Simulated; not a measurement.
# Sn: geometry relaxation

- system: Sn (Fd-3m, 2 atoms in the cell)
- method: DFT PBE, scalar-relativistic, plane waves, PAW, no spin polarisation

The structure derives from an entry of the Crystallography Open Database. It belongs to a series of runs on one base structure; here: relaxed at 3 GPa. Figures and captions count atoms from 1; the log counts them from 0 in places.

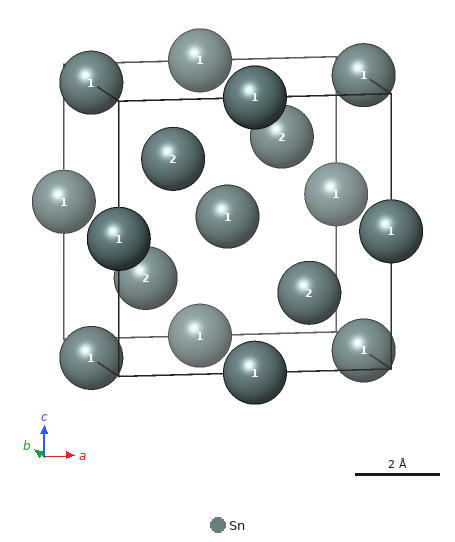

*The starting structure (spheres-only view of the cell 4 times as large as that of the calculation, set on its symmetry axes, seen slightly off an axis; atoms are numbered from 1 in the order of the input).*

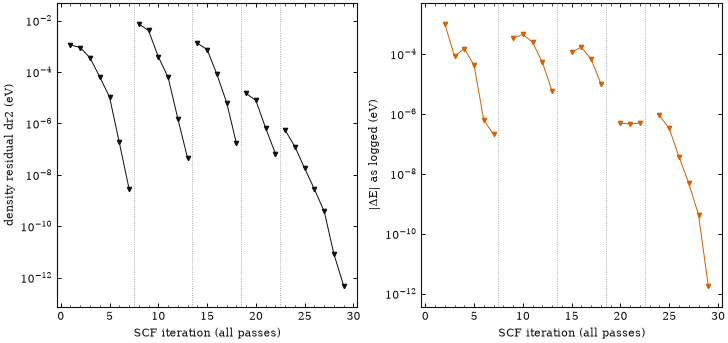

*Convergence of the self-consistent field: density residual dr2 and size of the energy change against the SCF iteration. The dotted lines part the SCF passes of the relaxation: geometry steps, rejected trials and re-solves on a re-selected basis.*

The 5 passes take 4 to 7 iterations each, 29 in all.

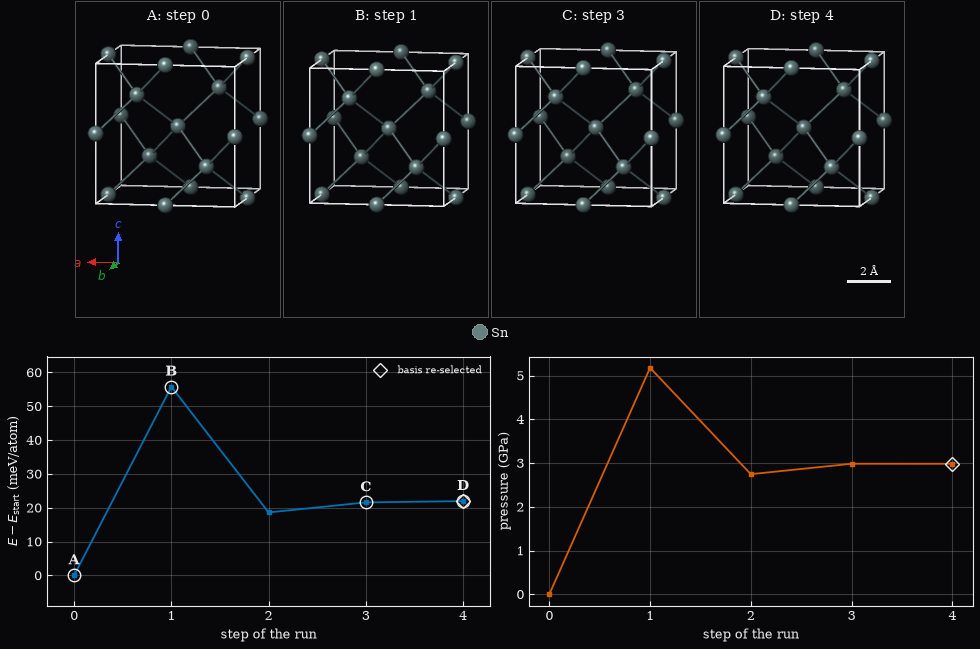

*Frames of the relaxation (ball-and-stick view of the cell 4 times as large as that of the calculation, set on its symmetry axes, seen at an oblique angle) above the curves, on which the letters mark them (the first geometry is step 0 here and step 1 in the log).*

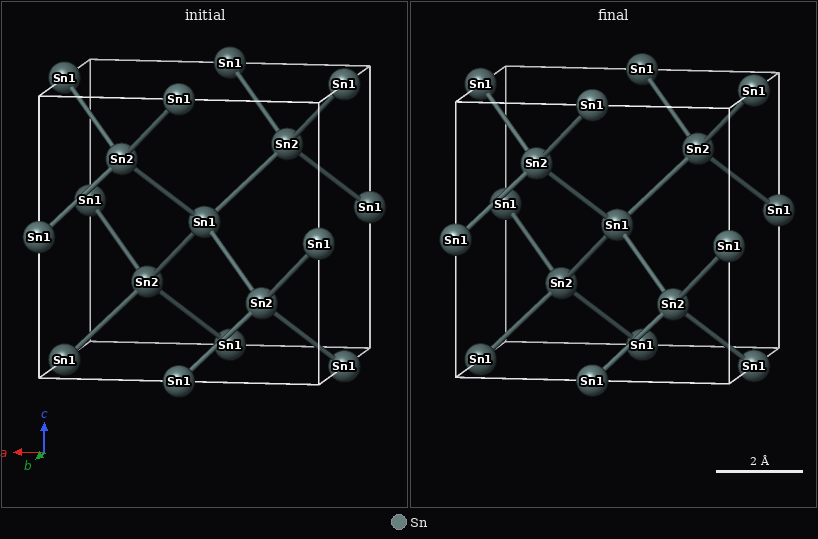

*Before (left) and after (right) the relaxation, at one scale (ball-and-stick view of the cell 4 times as large as that of the calculation, set on its symmetry axes, seen at an oblique angle).*

The energy rises by 21.6 meV per atom in 3 geometry steps. With the target pressure of 3 GPa, the enthalpy E + pV changes by −25.8 meV per atom. All forces vanish by symmetry, so only the cell relaxes. The pressure goes from 0.00 to 2.98 GPa. No atom moves by more than 0.005 Å relative to the cell. The drawn cell changes as follows: a = b = c 6.659 → 6.503 Å (−2.3 %); the volume changes by −6.9 %. Among the contacts that change: Sn1–Sn2 2.883 → 2.816 Å. The space group stays Fd-3m (No. 227). A last SCF at the same geometry on a re-selected plane-wave basis shifts the energy by +0.4 meV per atom. (Atoms are counted from 1 in the order of the input.)

These pictures come from the run below.

Input:
```yaml
crystal:
  lattice:
    - [0.0, 3.3294686076, 3.3294686076]
    - [3.3294686076, 0.0, 3.3294686076]
    - [3.3294686076, 3.3294686076, 0.0]
  atoms:
    - { symbol: Sn, position: [0.5, 0.5, 0.5] }
    - { symbol: Sn, position: [0.75, 0.75, 0.75] }
basis:
  ecutwfc: 420
kpoints:
  mp_grid: { grid: [12, 12, 12] }
hamiltonian:
  xc: pbe
scf:
  occupations: { method: fermi_dirac, width: 0.15 }
output:
  forces: true
  stress: true
  eigenvalues: true
relax:
  adjacent_minimum: "off"
  f_tol: 0.001
  max_steps: 60
  cell: { stress_tol: 0.02, p_target: 3.0 }
```

Launch command:
```bash
dft run input.yaml --threads 1 --pin off --max-ram 3072MiB --backend cpu --events-out ev --progress --plain --runs-dir out
```

Log:
```
Engine: dft, x86_64-unknown-linux-gnu
Pseudopotentials: kind: paw
Pseudopotential: Sn, paw, valence charge 14, recommended cutoff 420 eV (normal), Sn.paw
Functional definition: PBE
  parameter kappa = 0.804
  parameter beta = 0.06672455060314922
  exchange = pbe_x(kappa = kappa, mu = beta*pi^2/3)
  correlation = pbe_c(beta = beta)
Crystal: 2 atoms, lattice volume = 73.817 Å³
Basis set: ecut = 420 eV, 1459 PW (Γ), exchange–correlation on 64×64×64 points (8 copies of the dense FFT grid, shifted against one another)
Bands: 18, of which v1, the nominal top of the filled ones, is band 14 counted from 1 (13 counted from 0)
Symmetry: 48 space group operations
Space group: Fd-3m (ITA 227), of the structure as read, at distance tolerance 4.2e-5 Å
k-points: 72 of 1728
Non-local potential: Sn, projectors of the file, l = 0: 2, l = 1: 2, l = 2: 2, l = 3: 2
PAW form: soft (Blöchl's): semilocal exchange-correlation on the pseudo side does not see the compensation charge
PAW one-centre angular grid: Sn, 590 points (default); XC on 64 Gauss nodes
Initial density: superposition of atomic densities (neutral atoms: chi_scale 0, normalization atom), corrected by the library's trained network
Initial wavefunctions: pseudopotential atomic-orbital guess
Functional: x = pbe(κ = 0.804, μ = 0.2195149727645171), c = pbe(β = 0.06672455060314922)
SCF iter   1: F=—  HF=-12048.433424 eV  |F-HF|=—  |Δ(HF+E_count)|=         —  Δρ=8.49e-4  dr2=1.15e-3  ethr=1.77e-3  ⟨swp⟩=5.5  Hψ=6486  notcnv=0
preconditioner: auto → Kerker (q_TF=auto, 2.321 Å⁻¹)  [metal: Δε(μ)=0.065 eV  Ē_g=19.862 eV  σ=0.150 eV  W_gap=0.11  n_scr=14 (ndim 8)  ℏωp=22.9 eV  f_vac=0.121  D(μ)=0.22/eV (n_scr^D=0)]
SCF iter   2: F=—  HF=-12048.432409 eV  |F-HF|=—  |Δ(HF+E_count)|=   1.02e-3  Δρ=6.70e-4  dr2=9.01e-4  ethr=4.09e-6  ⟨swp⟩=2.1  Hψ=2792  notcnv=0
SCF iter   3: F=—  HF=-12048.432495 eV  |F-HF|=—  |Δ(HF+E_count)|=   8.57e-5  Δρ=3.95e-4  dr2=3.60e-4  ethr=3.22e-6  ⟨swp⟩=2.7  Hψ=2351  notcnv=0
SCF iter   4: F=—  HF=-12048.432649 eV  |F-HF|=—  |Δ(HF+E_count)|=   1.54e-4  Δρ=2.85e-4  dr2=6.46e-5  ethr=1.29e-6  ⟨swp⟩=3.0  Hψ=2452  notcnv=0
SCF iter   5: F=—  HF=-12048.432691 eV  |F-HF|=—  |Δ(HF+E_count)|=   4.25e-5  Δρ=1.37e-4  dr2=1.07e-5  ethr=2.31e-7  ⟨swp⟩=2.0  Hψ=1647  notcnv=0
SCF iter   6: F=—  HF=-12048.432691 eV  |F-HF|=—  |Δ(HF+E_count)|=   6.19e-7  Δρ=1.58e-5  dr2=1.84e-7  ethr=3.83e-8  ⟨swp⟩=2.0  Hψ=2339  notcnv=0
SCF iter   7: F=-12048.432691 eV  HF=-12048.432691 eV  |F-HF|=1.31e-8  |Δ(HF+E_count)|=   2.09e-7  Δρ=2.42e-6  dr2=2.91e-9  ethr=3.57e-10  ⟨swp⟩=6.7  Hψ=6363  notcnv=0
SCF 1 converged in 7 iterations: F = -12048.432691 eV  dr2 = 2.91e-9
  greatest PAW one-centre occupation: 0.990 electrons in one spin orbital (limit 2), on the Sn atom at site 1 (counted from 0), in its partial waves of l = 2
relax step   1: F+E_penalty+E_count = -12048.43269083 eV  Δ(F+E_penalty+E_count) = +0.000e0 eV  max|allowed force component| = 9.252e-18 eV/Å  Δτ_max = 0.0000 Å  P = -0.000 GPa  Ω = 73.817 Å³  (7 SCF iters, dr2 threshold 1.00e-7 eV, accepted)
Crystal: 2 atoms, lattice volume = 66.029 Å³
Basis set: ecut = 420 eV, 1243 PW (Γ), exchange–correlation on 64×64×64 points (8 copies of the dense FFT grid, shifted against one another)
Initial density: handed on by an earlier stage of this run
Initial wavefunctions: those handed on with the density
iter 1 solved again at ethr=2.63e-5 eV; its pass at ethr=3.10e-3 eV (dr2=7.38e-3 eV) is discarded
SCF iter   1: F=—  HF=-12048.320012 eV  |F-HF|=—  |Δ(HF+E_count)|=         —  Δρ=3.24e-3  dr2=7.45e-3  ethr=2.63e-5  ⟨swp⟩=2.8  Hψ=9083  notcnv=0
preconditioner: auto → Kerker (q_TF=auto, 2.365 Å⁻¹)  [metal: Δε(μ)=0.020 eV  Ē_g=20.291 eV  σ=0.150 eV  W_gap=0.03  n_scr=14 (ndim 8)  ℏωp=24.2 eV  f_vac=0.050  D(μ)=0.14/eV (n_scr^D=0)]
SCF iter   2: F=—  HF=-12048.320349 eV  |F-HF|=—  |Δ(HF+E_count)|=   3.37e-4  Δρ=2.19e-3  dr2=4.16e-3  ethr=2.63e-5  ⟨swp⟩=1.0  Hψ=1296  notcnv=0
SCF iter   3: F=—  HF=-12048.320812 eV  |F-HF|=—  |Δ(HF+E_count)|=   4.63e-4  Δρ=5.28e-4  dr2=3.95e-4  ethr=1.49e-5  ⟨swp⟩=1.1  Hψ=1317  notcnv=0
SCF iter   4: F=—  HF=-12048.321061 eV  |F-HF|=—  |Δ(HF+E_count)|=   2.49e-4  Δρ=2.25e-4  dr2=6.28e-5  ethr=1.41e-6  ⟨swp⟩=2.0  Hψ=1592  notcnv=0
SCF iter   5: F=—  HF=-12048.321115 eV  |F-HF|=—  |Δ(HF+E_count)|=   5.38e-5  Δρ=4.84e-5  dr2=1.55e-6  ethr=2.24e-7  ⟨swp⟩=2.2  Hψ=2338  notcnv=0
SCF iter   6: F=-12048.321121 eV  HF=-12048.321121 eV  |F-HF|=2.97e-7  |Δ(HF+E_count)|=   5.84e-6  Δρ=9.21e-6  dr2=4.45e-8  ethr=7.14e-10  ⟨swp⟩=8.0  Hψ=6828  notcnv=0
SCF 2 converged in 6 iterations: F = -12048.321121 eV  dr2 = 4.45e-8
relax step   2: F+E_penalty+E_count = -12048.32112122 eV  Δ(F+E_penalty+E_count) = +1.116e-1 eV  max|allowed force component| = 2.804e-17 eV/Å  Δτ_max = 0.0000 Å  P = +5.177 GPa  Ω = 66.029 Å³  energy of the carried Pulay correction = +1.176e-3 eV  (6 SCF iters, dr2 threshold 2.00e-7 eV, accepted)
Crystal: 2 atoms, lattice volume = 69.094 Å³
Basis set: ecut = 420 eV, 1363 PW (Γ), exchange–correlation on 64×64×64 points (8 copies of the dense FFT grid, shifted against one another)
iter 1 solved again at ethr=4.79e-6 eV; its pass at ethr=3.10e-3 eV (dr2=1.34e-3 eV) is discarded
SCF iter   1: F=—  HF=-12048.395099 eV  |F-HF|=—  |Δ(HF+E_count)|=         —  Δρ=1.33e-3  dr2=1.33e-3  ethr=4.79e-6  ⟨swp⟩=2.4  Hψ=8578  notcnv=0
preconditioner: auto → Kerker (q_TF=auto, 2.347 Å⁻¹)  [metal: Δε(μ)=0.066 eV  Ē_g=20.118 eV  σ=0.150 eV  W_gap=0.11  n_scr=14 (ndim 8)  ℏωp=23.6 eV  f_vac=0.097  D(μ)=0.17/eV (n_scr^D=0)]
SCF iter   2: F=—  HF=-12048.395214 eV  |F-HF|=—  |Δ(HF+E_count)|=   1.15e-4  Δρ=9.03e-4  dr2=7.56e-4  ethr=4.76e-6  ⟨swp⟩=1.0  Hψ=1296  notcnv=0
SCF iter   3: F=—  HF=-12048.395387 eV  |F-HF|=—  |Δ(HF+E_count)|=   1.73e-4  Δρ=2.15e-4  dr2=8.27e-5  ethr=2.70e-6  ⟨swp⟩=1.8  Hψ=1369  notcnv=0
SCF iter   4: F=—  HF=-12048.395455 eV  |F-HF|=—  |Δ(HF+E_count)|=   6.79e-5  Δρ=7.40e-5  dr2=6.52e-6  ethr=2.95e-7  ⟨swp⟩=2.0  Hψ=1623  notcnv=0
SCF iter   5: F=-12048.395466 eV  HF=-12048.395466 eV  |F-HF|=6.16e-7  |Δ(HF+E_count)|=   1.04e-5  Δρ=1.65e-5  dr2=1.71e-7  ethr=7.14e-10  ⟨swp⟩=5.3  Hψ=6986  notcnv=0
SCF 3 converged in 5 iterations: F = -12048.395466 eV  dr2 = 1.71e-7
relax step   3: F+E_penalty+E_count = -12048.39546620 eV  Δ(F+E_penalty+E_count) = -7.434e-2 eV  max|allowed force component| = 2.544e-17 eV/Å  Δτ_max = 0.0000 Å  P = +2.745 GPa  Ω = 69.094 Å³  energy of the carried Pulay correction = +6.978e-4 eV  (5 SCF iters, dr2 threshold 2.00e-7 eV, accepted)
Crystal: 2 atoms, lattice volume = 68.760 Å³
iter 1 solved again at ethr=1.89e-7 eV; its pass at ethr=3.10e-3 eV (dr2=5.29e-5 eV) is discarded
SCF iter   1: F=—  HF=-12048.389541 eV  |F-HF|=—  |Δ(HF+E_count)|=         —  Δρ=1.45e-4  dr2=1.47e-5  ethr=1.89e-7  ⟨swp⟩=3.0  Hψ=7738  notcnv=0
preconditioner: auto → Kerker (q_TF=auto, 2.349 Å⁻¹)  [metal: Δε(μ)=0.059 eV  Ē_g=20.135 eV  σ=0.150 eV  W_gap=0.10  n_scr=14 (ndim 8)  ℏωp=23.7 eV  f_vac=0.086  D(μ)=0.16/eV (n_scr^D=0)]
SCF iter   2: F=—  HF=-12048.389541 eV  |F-HF|=—  |Δ(HF+E_count)|=   4.95e-7  Δρ=9.63e-5  dr2=7.89e-6  ethr=5.25e-8  ⟨swp⟩=1.0  Hψ=1296  notcnv=0
SCF iter   3: F=—  HF=-12048.389541 eV  |F-HF|=—  |Δ(HF+E_count)|=   4.65e-7  Δρ=2.07e-5  dr2=6.58e-7  ethr=2.82e-8  ⟨swp⟩=1.6  Hψ=1366  notcnv=0
SCF iter   4: F=-12048.389542 eV  HF=-12048.389542 eV  |F-HF|=5.80e-8  |Δ(HF+E_count)|=   5.02e-7  Δρ=7.96e-6  dr2=6.74e-8  ethr=5.79e-10  ⟨swp⟩=7.1  Hψ=5857  notcnv=0
SCF 4 converged in 4 iterations: F = -12048.389542 eV  dr2 = 6.74e-8
relax step   4: F+E_penalty+E_count = -12048.38954186 eV  Δ(F+E_penalty+E_count) = +5.924e-3 eV  max|allowed force component| = 2.082e-17 eV/Å  Δτ_max = 0.0000 Å  P = +2.983 GPa  Ω = 68.760 Å³  energy of the carried Pulay correction = +7.489e-4 eV  (4 SCF iters, dr2 threshold 1.62e-7 eV, accepted)
Initial wavefunctions: pseudopotential atomic-orbital guess (no wavefunctions were taken with the density)
iter 1 solved again at ethr=3.69e-7 eV; its pass at ethr=3.10e-3 eV (dr2=1.03e-4 eV) is discarded
SCF iter   1: F=—  HF=-12048.388772 eV  |F-HF|=—  |Δ(HF+E_count)|=         —  Δρ=6.59e-5  dr2=5.50e-7  ethr=3.69e-7  ⟨swp⟩=2.5  Hψ=9583  notcnv=0
preconditioner: auto → Kerker (q_TF=auto, 2.349 Å⁻¹)  [metal: Δε(μ)=0.059 eV  Ē_g=20.136 eV  σ=0.150 eV  W_gap=0.10  n_scr=14 (ndim 8)  ℏωp=23.7 eV  f_vac=0.086  D(μ)=0.16/eV (n_scr^D=0)]
SCF iter   2: F=—  HF=-12048.388771 eV  |F-HF|=—  |Δ(HF+E_count)|=   8.98e-7  Δρ=3.26e-5  dr2=1.24e-7  ethr=1.97e-9  ⟨swp⟩=2.0  Hψ=2310  notcnv=0
SCF iter   3: F=—  HF=-12048.388771 eV  |F-HF|=—  |Δ(HF+E_count)|=   3.31e-7  Δρ=7.97e-6  dr2=1.79e-8  ethr=4.42e-10  ⟨swp⟩=2.0  Hψ=2309  notcnv=0
SCF iter   4: F=—  HF=-12048.388771 eV  |F-HF|=—  |Δ(HF+E_count)|=   3.73e-8  Δρ=1.32e-6  dr2=2.74e-9  ethr=6.41e-11  ⟨swp⟩=2.0  Hψ=1633  notcnv=0
SCF iter   5: F=—  HF=-12048.388771 eV  |F-HF|=—  |Δ(HF+E_count)|=   4.95e-9  Δρ=4.59e-7  dr2=3.80e-10  ethr=9.78e-12  ⟨swp⟩=2.0  Hψ=1635  notcnv=0
SCF iter   6: F=—  HF=-12048.388771 eV  |F-HF|=—  |Δ(HF+E_count)|=  4.35e-10  Δρ=1.03e-7  dr2=8.13e-12  ethr=1.36e-12  ⟨swp⟩=2.0  Hψ=1640  notcnv=0
SCF iter   7: F=-12048.388771 eV  HF=-12048.388771 eV  |F-HF|=0.00e0  |Δ(HF+E_count)|=  1.82e-12  Δρ=3.47e-8  dr2=4.76e-13  ethr=1.00e-12  ⟨swp⟩=6.2  Hψ=5727  notcnv=0
SCF 5 converged in 7 iterations: F = -12048.388771 eV  dr2 = 4.76e-13
relax step   5: F+E_penalty+E_count = -12048.38877136 eV  Δ(F+E_penalty+E_count) = +7.705e-4 eV  max|allowed force component| = 3.007e-17 eV/Å  Δτ_max = 0.0000 Å  P = +2.983 GPa  Ω = 68.760 Å³  stress off target by 1.70e-2 GPa  SCF on the basis re-selected at this cell (its energy is not comparable with the rows above)  (7 SCF iters)
basis re-selected at this cell: Δ(F+E_penalty+E_count) = +7.705e-4 eV, ΔP = -0.000 GPa vs the last step (what re-selecting the basis moved, of the pressure what is left beyond the Pulay correction that the steps carried, after the strain that the cell walked since its last selection, with what the two solves' SCF thresholds leave and, on support functions, any second-order correction that the steps lacked; it is no measure of the basis error at this ecutwfc). This SCF's stress stands 1.70e-2 GPa from its target on what of the cell is left free (relax.cell.stress_tol is 2.00e-2 GPa) and its largest allowed force component is 3.01e-17 eV/Å (relax.f_tol is 1.00e-3 eV/Å): within both
SCF converged after 7 iterations
Free energy (F): -12048.388771 eV
Harris-Foulkes:  -12048.388771 eV  (|F-HF|=0.00e0)
Internal energy: -12048.375039 eV  (E = F + TS)
E sigma→0 (E₀):  -12048.381905 eV
Entropy (-TS):   -0.013732 eV (-6.866 meV/atom)
Fermi energy:    7.814647 eV
--- Per-component energies (eV) ---
  E_band       = -249.919783
  E_kinetic    = 374.822341
  E_local      = -2309.101973  (includes V_loc(G=0)·N_el)
  E_nonlocal   = -63.914534
  E_hartree    = 1327.626435
  E_xc         = -764.170392
  E_vxc        = -191.158153  (∫ρ·V_xc dr)
  E_paw        = -8275.835728  (= ΣΔE_a)
  E_vpaw       = -715.820335  (= ΣTr[D̂ρ^β])
  E_aug_tail   = -0.000001  (compensation charges beyond the density's cutoff)
  E_ewald      = -2337.801188
  E_smearing   = -0.013732  (= −TS)
  E_closure    = 0.000000  (closes the sum)
  Σ components = -12048.388771   (vs F -12048.388771, Δ=0.00e0)
--- Forces (eV/Å), atoms counted from 1 ---
  atom   1  Sn    -0.00000000    -0.00000000    -0.00000000
  atom   2  Sn     0.00000000     0.00000000     0.00000000
  max |Σ_I F_I| component: 3.24e-17 eV/Å
--- Stress (GPa, compression-positive) ---
        2.982961      -0.000000       0.000000
        0.000000       2.982961       0.000000
        0.000000       0.000000       2.982961
  P = ⅓ Tr σ = 2.9830 GPa (29.830 kbar)
--- Band table (eV; the first three rows and the last of 72) ---
  k-point 0: bands = ["-13.9258", "-13.9258", "-13.9258", "-13.8671", "-13.8671", "-13.5625", "-13.5625", "-13.5625", "-13.5544", "-13.5544", "-2.8146", "7.0692", "7.8333", "7.8333", "7.8333", "9.9085", "9.9085", "9.9085"]
  k-point 1: bands = ["-13.9313", "-13.9313", "-13.9241", "-13.8596", "-13.8596", "-13.5762", "-13.5762", "-13.5646", "-13.5419", "-13.5419", "-2.7477", "6.1907", "7.6934", "7.6934", "8.2585", "10.0882", "10.0882", "10.2008"]
  k-point 2: bands = ["-13.9417", "-13.9417", "-13.9194", "-13.8439", "-13.8439", "-13.5926", "-13.5926", "-13.5705", "-13.5287", "-13.5287", "-2.5496", "4.9396", "7.3944", "7.3944", "8.2911", "10.4695", "10.4695", "11.0874"]
  k-point 71: bands = ["-13.9935", "-13.9935", "-13.7869", "-13.7869", "-13.7177", "-13.7177", "-13.6744", "-13.6744", "-13.4705", "-13.4705", "0.3172", "0.3172", "4.7353", "4.7353", "11.1563", "11.1563", "11.7855", "11.7855"]
--- Relaxed structure (4 steps of the walk, 4 accepted, 1 SCFs on fresh bases) ---
  F+E_penalty+E_count = -12048.38877136 eV   max|allowed force component| = 3.007e-17 eV/Å   (the final SCF, on the basis selected at the relaxed cell)
  cell:  # Å, volume = 68.7595 Å³
    - [1.0779896457094732e-33, 3.2516290462724498, 3.2516290462724498]
    - [3.2516290462724498, 7.19721299646502e-34, 3.2516290462724498]
    - [3.2516290462724498, 3.2516290462724498, 4.076297626316472e-34]
  atoms:
    - { symbol: Sn, position: [0.5, 0.5, 0.5] }
    - { symbol: Sn, position: [0.7500000000000001, 0.7500000000000001, 0.7500000000000001] }
```

Trajectory as extended XYZ (Å, eV, eV/Å), 5 frames, from step=1 to step=5:
```
2
Lattice="0.0000 3.3295 3.3295 3.3295 0.0000 3.3295 3.3295 3.3295 0.0000" Properties=species:S:1:pos:R:3:forces:R:3 step=1 energy=-12048.43269 pressure_GPa=-0.00
Sn    3.3295    3.3295    3.3295    0.0000   0.0000   0.0000
Sn    4.9942    4.9942    4.9942    0.0000   0.0000   0.0000
2
Lattice="0.0000 3.2080 3.2080 3.2080 0.0000 3.2080 3.2080 3.2080 0.0000" Properties=species:S:1:pos:R:3:forces:R:3 step=2 energy=-12048.32112 pressure_GPa=5.18
Sn    3.2080    3.2080    3.2080    0.0000   0.0000   0.0000
Sn    4.8120    4.8120    4.8120    0.0000   0.0000   0.0000
2
Lattice="0.0000 3.2569 3.2569 3.2569 0.0000 3.2569 3.2569 3.2569 0.0000" Properties=species:S:1:pos:R:3:forces:R:3 step=3 energy=-12048.39547 pressure_GPa=2.75
Sn    3.2569    3.2569    3.2569    0.0000   0.0000   0.0000
Sn    4.8853    4.8853    4.8853    0.0000   0.0000   0.0000
2
Lattice="0.0000 3.2516 3.2516 3.2516 0.0000 3.2516 3.2516 3.2516 0.0000" Properties=species:S:1:pos:R:3:forces:R:3 step=4 energy=-12048.38954 pressure_GPa=2.98
Sn    3.2516    3.2516    3.2516    0.0000   0.0000   0.0000
Sn    4.8774    4.8774    4.8774    0.0000   0.0000   0.0000
2
Lattice="0.0000 3.2516 3.2516 3.2516 0.0000 3.2516 3.2516 3.2516 0.0000" Properties=species:S:1:pos:R:3:forces:R:3 step=5 energy=-12048.38877 pressure_GPa=2.98
Sn    3.2516    3.2516    3.2516    0.0000   0.0000   0.0000
Sn    4.8774    4.8774    4.8774    0.0000   0.0000   0.0000
```

Key numbers:

```json
{"quantity": "outcome", "value": "converged"}
{"quantity": "space group (tolerance 0.01 Å)", "value": "Fd-3m (227)"}
{"quantity": "electrons treated", "value": "28"}
{"quantity": "free energy", "value": "−12048.3888 eV"}
{"quantity": "Fermi energy", "value": "7.815 eV"}
{"quantity": "gap on the k-point mesh", "value": "none (metallic)"}
{"quantity": "pressure", "value": "2.98 GPa"}
{"quantity": "final volume", "value": "68.76 Å³"}
{"quantity": "largest force (length of the vector) at the end", "value": "under 0.001 eV/Å"}
{"quantity": "final cell", "value": "a = 4.598 Å, b = 4.598 Å, c = 4.598 Å, α = 60.00°, β = 60.00°, γ = 60.00°"}
{"quantity": "hardware", "value": "1 thread of Intel Xeon (Sapphire Rapids), 32 GiB of memory available, shared host"}
{"quantity": "wall time", "value": "19 s"}
{"quantity": "peak memory", "value": "0.45 GiB"}
```

Results for this metal are sensitive to the k-point mesh.
